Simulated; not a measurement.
**SbAs: molecular dynamics by PAW and LAPW**

Aim: follow SbAs in time (30 steps of 3 fs at constant energy, with velocities drawn for 800 K) with PAW and LAPW. Both runs start alike, so that frozen cores can be judged against all electrons.

Program: an electronic-structure code. Level of theory: DFT r²SCAN, scalar-relativistic. These are calculated values, not measurements.

## Step 1: Starting point

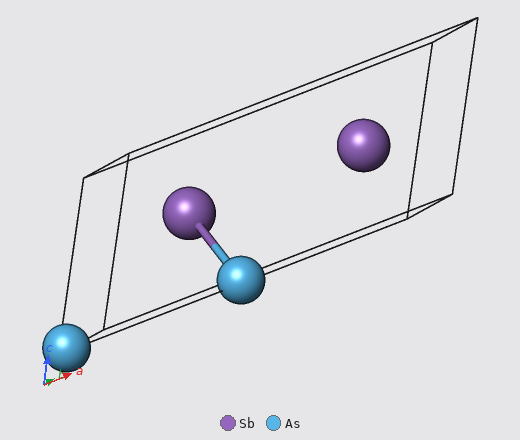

The starting structure, seen slightly off an axis (antimony purple, arsenic blue). Each atom of the cell is drawn once.

As a file:

```xyz
4
Lattice="4.0255 2.3241 7.2247 -2.0128 1.1621 3.6123 0.0000 -2.3241 3.6123" Properties=species:S:1:pos:R:3 pbc="T T T"
Sb    0.0000    0.0000    5.4185
Sb    2.0127    1.1621    9.0308
As    0.0000    0.0000    0.0000
As    2.0128    1.1621    3.6123
```

The geometry is a database entry used as it stands. It may stem from high pressure or temperature, or be incomplete, so it serves as a test cell.

## Step 2: PAW on the default files

input.yaml reads:

```yaml
crystal:
  lattice:
    - [4.0255, 2.3241235086, 7.2246666666]
    - [-2.01275, 1.1620617543, 3.6123333333]
    - [0.0, -2.3241235086, 3.6123333333]
  atoms:
    - { symbol: Sb, position: [0.25, 0.5, 0.5] }
    - { symbol: Sb, position: [0.75, 0.5, 0.5] }
    - { symbol: As, position: [0.0, 0.0, 0.0] }
    - { symbol: As, position: [0.5, 0.0, 0.0] }
kpoints:
  mp_grid: { grid: [3, 6, 6] }
scf:
  occupations: { method: fermi_dirac, width: 0.08 }
hamiltonian:
  xc: r2scan
  pseudopotentials: { kind: paw }
output:
  forces: true
  stress: true
md:
  timestep: 3.0
  n_steps: 30
  ensemble: nve
  temperature: 800
  initial_velocities: maxwell_boltzmann
  seed: 124383
```

Run with:

```bash
$ dft run input.yaml --threads 2 --pin off --max-ram 4096MiB --backend cpu --events-out ev --progress --plain --runs-dir out
```

Log, shortened:

```text
Warning: md: disabling space-group detection — thermal motion breaks the input geometry's symmetry, so no spatial operation reduces the k-mesh or symmetrises the density; time reversal is kept, so that k and −k are solved as one point where they differ and the mesh holds both, and exact [...]
Warning: output.stress: scf.convergence.dr2_threshold = 4e-9 eV (the default of an md: trajectory) is looser than the 4e-10 eV advised for a printed stress (1e-10 eV for each atom of the cell: 4). What an SCF threshold leaves in a stress goes as its square root, and in the free energy as [...]
Pseudopotentials: kind: paw
Pseudopotential: Sb, paw, valence charge 15, recommended cutoff 500 eV (meta_gga)
Pseudopotential: As, paw, valence charge 15, recommended cutoff 500 eV (meta_gga)
Functional definition: r2SCAN
[...]
Crystal: 4 atoms, lattice volume = 101.388 Å³
Basis set: ecut = 500 eV, 2575 PW (Γ), exchange–correlation on 256×128×128 points (64 copies of the dense FFT grid, shifted against one another)
Bands: 36, of which v1, the nominal top of the filled ones, is band 30 counted from 1 (29 counted from 0)
Symmetry: 1 space group operations
k-points: 56 of 108 (time reversal used)
[...]
SCF iter   1: F=—  HF=-22726.942748 eV  |F-HF|=—  |Δ(HF+E_count)|=         —  Δρ=4.51e-3  dr2=2.02e-2  dr2_τ=2.06e-3  ethr=1.77e-3  ⟨swp⟩=7.6  Hψ=8388  notcnv=0
[...]
md step     0: t =     0.00 fs  T =   800.0 K  F+E_penalty+E_count = -22726.96174309 eV  E_kin = 0.310224 eV  conserved = -22726.65151909 eV  P_inst = -2.0861 GPa  (9 SCF iters)
[...]
SCF iter   8: F=-22726.962003 eV  HF=-22726.962003 eV  |F-HF|=8.73e-11  |Δ(HF+E_count)|=   4.62e-9  Δρ=6.15e-7  dr2=7.06e-10  dr2_τ=1.28e-11  ethr=6.67e-12  ⟨swp⟩=4.6  Hψ=6283  notcnv=0
```

## Step 3: The log goes on: 30 steps of 3.0 fs from 800 K

The log, continued, shortened:

```text
[...]
md step     1: t =     3.00 fs  T =   800.7 K  F+E_penalty+E_count = -22726.96200316 eV  E_kin = 0.310483 eV  conserved = -22726.65152034 eV  P_inst = -2.0751 GPa  (8 SCF iters)
[...]
md step     8: t =    24.00 fs  T =   852.3 K  F+E_penalty+E_count = -22726.98204791 eV  E_kin = 0.330516 eV  conserved = -22726.65153216 eV  P_inst = -1.3639 GPa  (3 SCF iters)
[...]
md step    15: t =    45.00 fs  T =   962.3 K  F+E_penalty+E_count = -22727.02504411 eV  E_kin = 0.373162 eV  conserved = -22726.65188171 eV  P_inst = 0.3423 GPa  (3 SCF iters)
[...]
md step    22: t =    66.00 fs  T =   737.7 K  F+E_penalty+E_count = -22726.93801660 eV  E_kin = 0.286073 eV  conserved = -22726.65194332 eV  P_inst = 2.4128 GPa  (3 SCF iters)
[...]
SCF converged after 2 iterations
Free energy (F): -22726.732201 eV
[...]
E sigma→0 (E₀):  -22726.724311 eV
Entropy (-TS):   -0.015780 eV (-3.945 meV/atom)
Fermi energy:    10.380435 eV
[...]
--- Forces (eV/Å), atoms counted from 1 ---
  atom   1  Sb    -0.44243872     1.11829641    -0.29364496
  atom   2  Sb    -1.05583508     1.29929363     0.53446249
  atom   3  As     0.83794509    -1.07714429    -0.27712491
  atom   4  As     0.66032130    -1.34043983     0.03631070
[...]
--- Stress (GPa, compression-positive) ---
        4.543770      -2.494904       2.036315
       -2.494904       7.246588       2.234141
        2.036315       2.234141      -0.393654
  P = ⅓ Tr σ = 3.7989 GPa (37.989 kbar)
--- MD trajectory: 30 steps, t = 0.0 → 90.0 fs ---
  final state: T = 208.4 K   F+E_penalty+E_count = -22726.73220142 eV   E_kin = 0.080831 eV
  conserved energy: peak-to-peak 6.471e-4 eV (1.618e-4 eV/atom) over 90.0 fs
```

Wall time 8.2 min (2 threads of Arm Neoverse V1, shared host); peak memory 0.87 GiB.

## Step 4: The trajectory

One step in 2; energies are changes from step 0; msd is the mean square displacement from the start, the centre of mass held:

| time (fs) | T (K) | potential energy change (meV/atom) | total energy change (meV/atom) | pressure (GPa) | msd As (Å²) | msd Sb (Å²) |
| --- | --- | --- | --- | --- | --- | --- |
| 0.0 | 800 | 0.0 | 0.00 | -2.1 | 0.000 | 0.000 |
| 6.0 | 803 | -0.3 | 0.00 | -2.0 | 0.001 | 0.001 |
| 12.0 | 811 | -1.1 | 0.00 | -1.9 | 0.002 | 0.002 |
| 18.0 | 827 | -2.6 | 0.00 | -1.7 | 0.005 | 0.005 |
| 24.0 | 852 | -5.1 | 0.00 | -1.4 | 0.010 | 0.008 |
| 30.0 | 887 | -8.4 | -0.02 | -1.0 | 0.016 | 0.013 |
| 36.0 | 925 | -12.2 | -0.04 | -0.5 | 0.024 | 0.019 |
| 42.0 | 955 | -15.1 | -0.08 | 0.1 | 0.033 | 0.025 |
| 48.0 | 962 | -15.8 | -0.10 | 0.6 | 0.044 | 0.032 |
| 54.0 | 931 | -12.8 | -0.12 | 1.2 | 0.057 | 0.040 |
| 60.0 | 856 | -5.5 | -0.12 | 1.8 | 0.072 | 0.048 |
| 66.0 | 738 | 5.9 | -0.11 | 2.4 | 0.087 | 0.056 |
| 72.0 | 590 | 20.3 | -0.07 | 2.9 | 0.101 | 0.063 |
| 78.0 | 434 | 35.4 | -0.03 | 3.4 | 0.114 | 0.069 |
| 84.0 | 298 | 48.6 | 0.01 | 3.7 | 0.125 | 0.073 |
| 90.0 | 208 | 57.4 | 0.04 | 3.9 | 0.133 | 0.076 |

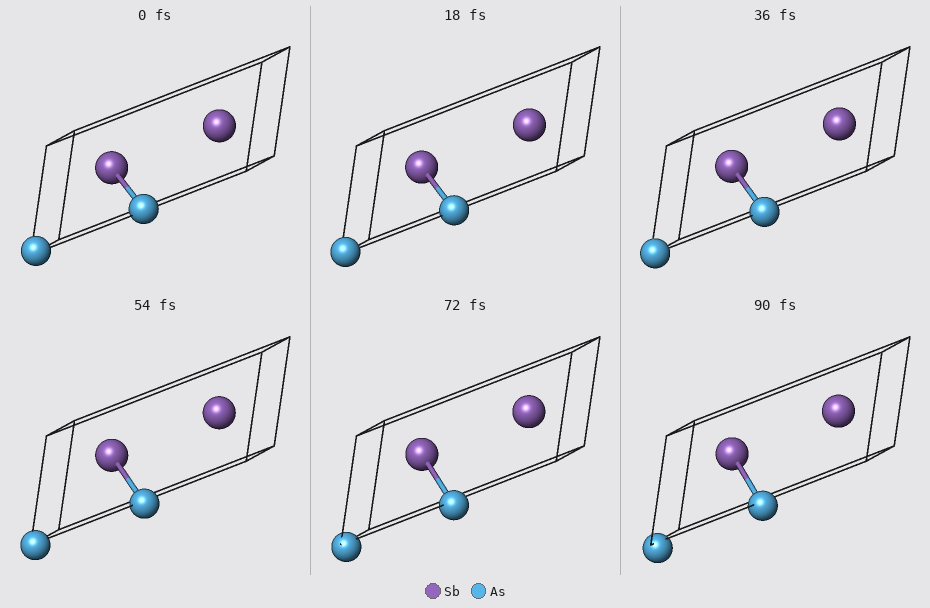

Six frames of the run, seen slightly off an axis. Each atom of the cell is drawn once. Atoms are followed across the cell's faces. Sticks are the contacts of the first frame, kept unless stretched by 40 %.

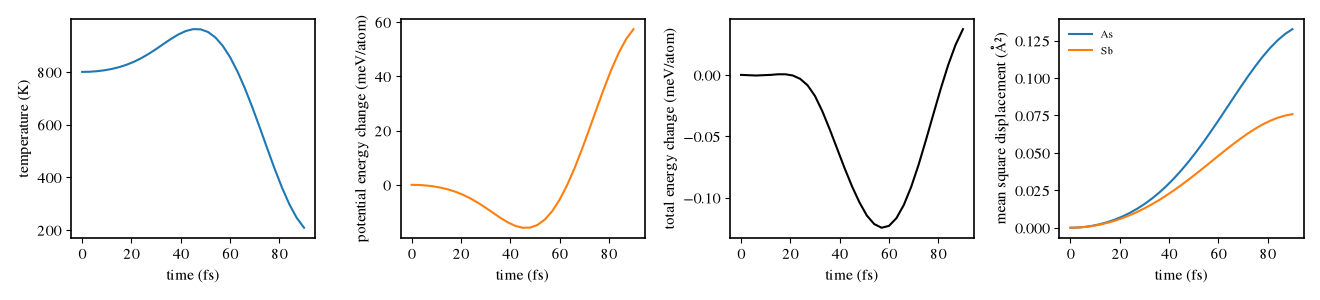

Traces against time; each panel has its own scale.

## Step 5: Positions and forces

Positions (Å) and forces (eV/Å):

```xyz
4
Lattice="4.026 2.324 7.225 -2.013 1.162 3.612 0.000 -2.324 3.612" Properties=species:S:1:pos:R:3:forces:R:3 pbc="T T T" time_fs=12.0 T=811 dE=-0.0043
Sb   -0.012   -0.006    5.440    0.305   -0.226   -0.136
Sb    2.056    1.132    9.004   -0.003   -0.155    0.050
As   -0.051    0.027    0.017    0.014    0.231   -0.018
As    2.012    1.194    3.603   -0.316    0.150    0.104
4
Lattice="4.026 2.324 7.225 -2.013 1.162 3.612 0.000 -2.324 3.612" Properties=species:S:1:pos:R:3:forces:R:3 pbc="T T T" time_fs=24.0 T=852 dE=-0.0203
Sb   -0.020   -0.014    5.461    0.548   -0.411   -0.254
Sb    2.100    1.100    8.978   -0.085   -0.277    0.109
As   -0.102    0.059    0.035    0.098    0.442   -0.023
As    2.005    1.228    3.595   -0.562    0.247    0.168
4
Lattice="4.026 2.324 7.225 -2.013 1.162 3.612 0.000 -2.324 3.612" Properties=species:S:1:pos:R:3:forces:R:3 pbc="T T T" time_fs=33.0 T=906 dE=-0.0413
Sb   -0.022   -0.024    5.474    0.649   -0.466   -0.325
Sb    2.132    1.074    8.959   -0.221   -0.288    0.157
As   -0.139    0.087    0.047    0.227    0.524   -0.016
As    1.994    1.257    3.591   -0.656    0.229    0.184
4
Lattice="4.026 2.324 7.225 -2.013 1.162 3.612 0.000 -2.324 3.612" Properties=species:S:1:pos:R:3:forces:R:3 pbc="T T T" time_fs=45.0 T=962 dE=-0.0633
Sb   -0.018   -0.040    5.489    0.623   -0.334   -0.377
Sb    2.172    1.036    8.936   -0.500   -0.091    0.245
As   -0.184    0.134    0.064    0.484    0.432   -0.008
As    1.968    1.298    3.588   -0.607   -0.008    0.141
4
Lattice="4.026 2.324 7.225 -2.013 1.162 3.612 0.000 -2.324 3.612" Properties=species:S:1:pos:R:3:forces:R:3 pbc="T T T" time_fs=57.0 T=899 dE=-0.0390
Sb   -0.008   -0.061    5.500    0.411    0.004   -0.377
Sb    2.206    0.998    8.915   -0.801    0.313    0.358
As   -0.220    0.188    0.080    0.754    0.123   -0.017
As    1.931    1.339    3.588   -0.364   -0.441    0.037
4
Lattice="4.026 2.324 7.225 -2.013 1.162 3.612 0.000 -2.324 3.612" Properties=species:S:1:pos:R:3:forces:R:3 pbc="T T T" time_fs=66.0 T=738 dE=0.0237
Sb    0.003   -0.076    5.505    0.168    0.337   -0.358
Sb    2.227    0.972    8.902   -0.973    0.675    0.442
As   -0.239    0.231    0.092    0.897   -0.206   -0.047
As    1.899    1.365    3.589   -0.091   -0.807   -0.037
4
Lattice="4.026 2.324 7.225 -2.013 1.162 3.612 0.000 -2.324 3.612" Properties=species:S:1:pos:R:3:forces:R:3 pbc="T T T" time_fs=78.0 T=434 dE=0.1418
Sb    0.019   -0.093    5.508   -0.180    0.788   -0.325
Sb    2.244    0.944    8.889   -1.080    1.093    0.522
As   -0.248    0.283    0.108    0.949   -0.681   -0.138
As    1.855    1.386    3.589    0.311   -1.200   -0.060
4
Lattice="4.026 2.324 7.225 -2.013 1.162 3.612 0.000 -2.324 3.612" Properties=species:S:1:pos:R:3:forces:R:3 pbc="T T T" time_fs=90.0 T=208 dE=0.2295
Sb    0.033   -0.101    5.507   -0.442    1.118   -0.294
Sb    2.248    0.928    8.883   -1.056    1.299    0.534
As   -0.241    0.323    0.120    0.838   -1.077   -0.277
As    1.817    1.385    3.589    0.660   -1.340    0.036
```

## Step 6: LAPW, all electrons

input.yaml: that of step 2 with these lines changed.

```diff
@@ -16,3 +16,3 @@
   xc: r2scan
-  pseudopotentials: { kind: paw }
+  pseudopotentials: { kind: all_electron, lapw: { basis_error: 0.001 } }
 output:
```

Run with:

```bash
$ dft run input.yaml --threads 2 --pin off --max-ram 4096MiB --backend cpu --events-out ev --progress --plain --runs-dir out
```

Log, shortened:

```text
Warning: md: disabling space-group detection — thermal motion breaks the input geometry's symmetry, so no spatial operation reduces the k-mesh or symmetrises the density; time reversal is kept, so that k and −k are solved as one point where they differ and the mesh holds both, and exact [...]
LAPW: plane waves up to 7.640 Å⁻¹, error target 1.0e-3 eV per atom; small_component_spin mean_spin; As in spheres of 1.383 Å, 23 of its electrons in bands, Dirac shells []; Sb in spheres of 1.473 Å, 23 of its electrons in bands, Dirac shells []
[...]
Pseudopotentials: kind: all_electron
Pseudopotential: Sb, LAPW, valence charge 23, Koelling and Harmon's equation, gaussian nucleus
Pseudopotential: As, LAPW, valence charge 23, Koelling and Harmon's equation, gaussian nucleus
Functional definition: r2SCAN
[...]
Crystal: 4 atoms, lattice volume = 101.388 Å³
Basis set: ecut = 222.369757095069 eV, 763 PW (Γ), FFT grids on a1−a2−a3, a2−a3, a3, exchange–correlation at level 3
[...]
md step     0: t =     0.00 fs  T =   800.0 K  F+E_penalty+E_count = -475853.51310825 eV  E_kin = 0.310224 eV  conserved = -475853.20288425 eV  P_inst = -2.0805 GPa  (8 SCF iters)
[...]
md step     2: t =     6.00 fs  T =   802.8 K  F+E_penalty+E_count = -475853.51417741 eV  E_kin = 0.311292 eV  conserved = -475853.20288578 eV  P_inst = -2.0364 GPa  (7 SCF iters)
[...]
md step     4: t =    12.00 fs  T =   811.5 K  F+E_penalty+E_count = -475853.51754966 eV  E_kin = 0.314667 eV  conserved = -475853.20288314 eV  P_inst = -1.9038 GPa  (7 SCF iters)
[...]
md step     6: t =    18.00 fs  T =   827.7 K  F+E_penalty+E_count = -475853.52371902 eV  E_kin = 0.320964 eV  conserved = -475853.20288139 eV  P_inst = -1.6798 GPa  (7 SCF iters)
[...]
md step     8: t =    24.00 fs  T =   853.4 K  F+E_penalty+E_count = -475853.53370250 eV  E_kin = 0.330932 eV  conserved = -475853.20289691 eV  P_inst = -1.3594 GPa  (7 SCF iters)
md step     9: t =    27.00 fs  T =   869.9 K  F+E_penalty+E_count = -475853.54013747 eV  E_kin = 0.337345 eV  conserved = -475853.20291855 eV  P_inst = -1.1637 GPa  (7 SCF iters)
```

## Step 7: The log goes on: 30 steps of 3.0 fs from 800 K, LAPW in place of PAW files

The log, continued, shortened:

```text
md step    10: t =    30.00 fs  T =   888.5 K  F+E_penalty+E_count = -475853.54735575 eV  E_kin = 0.344528 eV  conserved = -475853.20295436 eV  P_inst = -0.9473 GPa  (4 SCF iters)
[...]
md step    15: t =    45.00 fs  T =   965.5 K  F+E_penalty+E_count = -475853.57757630 eV  E_kin = 0.374402 eV  conserved = -475853.20325013 eV  P_inst = 0.3496 GPa  (6 SCF iters)
[...]
md step    20: t =    60.00 fs  T =   859.1 K  F+E_penalty+E_count = -475853.53642576 eV  E_kin = 0.333140 eV  conserved = -475853.20337886 eV  P_inst = 1.8468 GPa  (6 SCF iters)
[...]
md step    25: t =    75.00 fs  T =   512.4 K  F+E_penalty+E_count = -475853.40174782 eV  E_kin = 0.198709 eV  conserved = -475853.20309581 eV  P_inst = 3.1901 GPa  (6 SCF iters)
[...]
NSCF: frozen V_eff on 56 k-points
[...]
SCF converged after 2 iterations
Free energy (F): -475853.283521 eV
[...]
E sigma→0 (E₀):  -475853.275631 eV
Entropy (-TS):   -0.015780 eV (-3.945 meV/atom)
Fermi energy:    12.224476 eV
[...]
--- Forces (eV/Å), atoms counted from 1 ---
  atom   1  Sb    -0.44469118     1.12291838    -0.29400693
  atom   2  Sb    -1.05693588     1.30312623     0.53567427
  atom   3  As     0.83909671    -1.08076466    -0.27827453
  atom   4  As     0.66253095    -1.34527900     0.03660800
[...]
--- Stress (GPa, compression-positive) ---
        4.565750      -2.496053       2.042073
       -2.496053       7.263865       2.243080
        2.042073       2.243080      -0.366208
  P = ⅓ Tr σ = 3.8211 GPa (38.211 kbar)
--- Band table (eV; the first three rows and the last of 56) ---
[...]
--- MD trajectory: 30 steps, t = 0.0 → 90.0 fs ---
  final state: T = 208.5 K   F+E_penalty+E_count = -475853.28352081 eV   E_kin = 0.080845 eV
  conserved energy: peak-to-peak 6.526e-4 eV (1.632e-4 eV/atom) over 90.0 fs
```

Wall time 36 min (2 threads of Arm Neoverse V1, shared host); peak memory 0.94 GiB.

## Step 8: The trajectory

The trajectory, every 3 steps (energies from step 0); msd is the mean square displacement from the start, the centre of mass held:

```
time (fs)  T (K)  potential energy change (meV/atom)  total energy change (meV/atom)  pressure (GPa)  msd As (Å²)  msd Sb (Å²)
      0.0    800                                 0.0                            0.00            -2.1        0.000        0.000
      9.0    806                                -0.6                            0.00            -2.0        0.001        0.001
     18.0    828                                -2.7                            0.00            -1.7        0.005        0.005
     27.0    870                                -6.8                           -0.01            -1.2        0.013        0.011
     36.0    927                               -12.4                           -0.04            -0.5        0.024        0.019
     45.0    966                               -16.1                           -0.09             0.3        0.039        0.029
     54.0    935                               -13.2                           -0.12             1.2        0.058        0.040
     63.0    805                                -0.5                           -0.12             2.1        0.079        0.052
     72.0    591                                20.2                           -0.07             3.0        0.101        0.063
     81.0    362                                42.4                           -0.01             3.6        0.120        0.072
     90.0    208                                57.4                            0.04             3.9        0.133        0.076
```

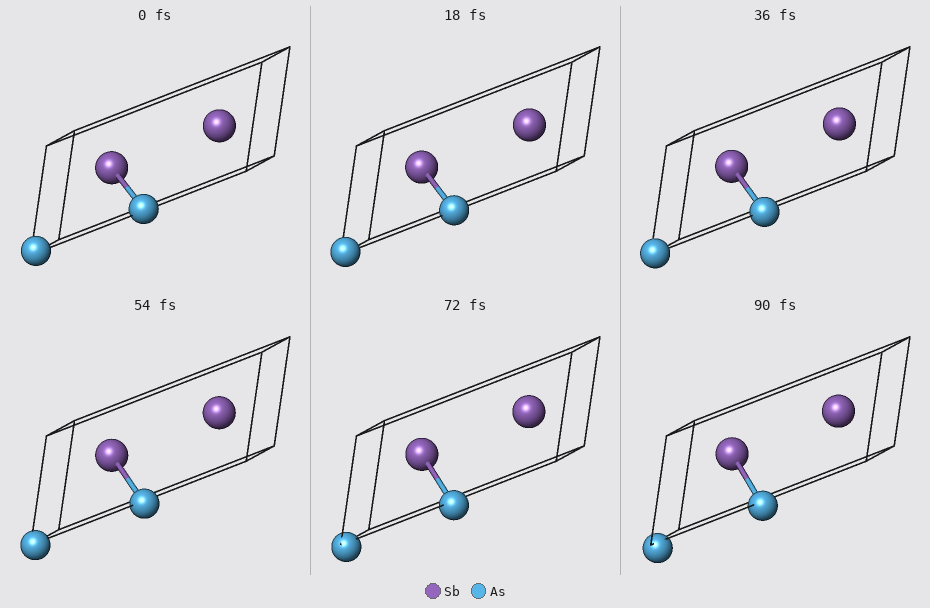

Six frames of the run, seen slightly off an axis. Each atom of the cell is drawn once. Atoms are followed across the cell's faces. Sticks are the contacts of the first frame, kept unless stretched by 40 %.

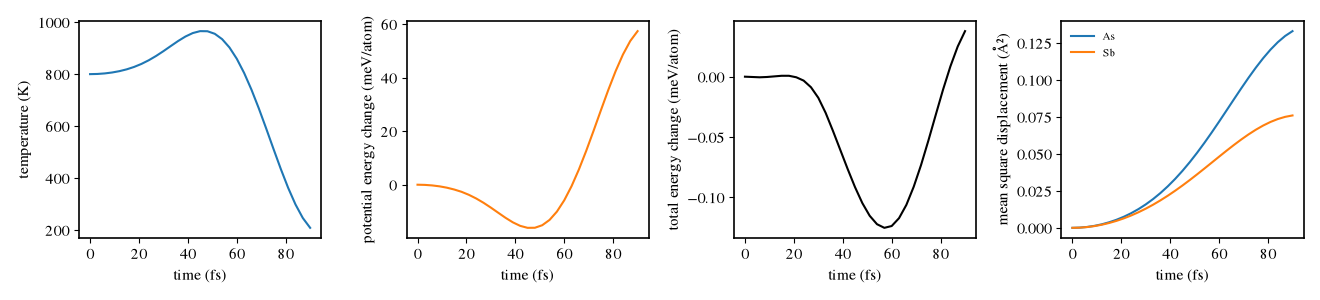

Traces against time; each panel has its own scale.

## Step 9: Results

| quantity | value |
| --- | --- |
| PAW: length | 30 steps of 3 fs |
| PAW: temperature, first and last step | 800 and 208 K |
| PAW: temperature, second half | mean 651 K, from 208 to 962 K |
| PAW: potential energy, second half | +14 meV/atom from this run's first step |
| PAW: largest change of the total energy | 0.12 meV/atom |
| PAW: mean square displacement, second half | As 0.089, Sb 0.056 Å² |
| LAPW: length | 30 steps of 3 fs |
| LAPW: temperature, first and last step | 800 and 208 K |
| LAPW: temperature, second half | mean 653 K, from 208 to 966 K |
| LAPW: potential energy, second half | +14 meV/atom from this run's first step |
| LAPW: largest change of the total energy | 0.13 meV/atom |
| LAPW: mean square displacement, second half | As 0.089, Sb 0.056 Å² |

**Reading.** The temperature starts at 800 K and averages 651 K in the second half, where it still falls, from 962 to 208 K. The total energy strays from its start by at most 0.12 meV/atom, 0.2 % of the mean kinetic energy, which is good for a step of 3 fs. No atom gets farther than 0.42 Å from its start, with the drift of the whole removed, against a typical distance of 2.9 Å between sites at the start. From the same start the temperatures of the two runs stay within 3.5 K of each other. Averages from a run of 90 fs with 4 atoms are rough. The price, with the outputs that each input asks for: 36 min for LAPW against 8.2 min for PAW, about 4 to one.
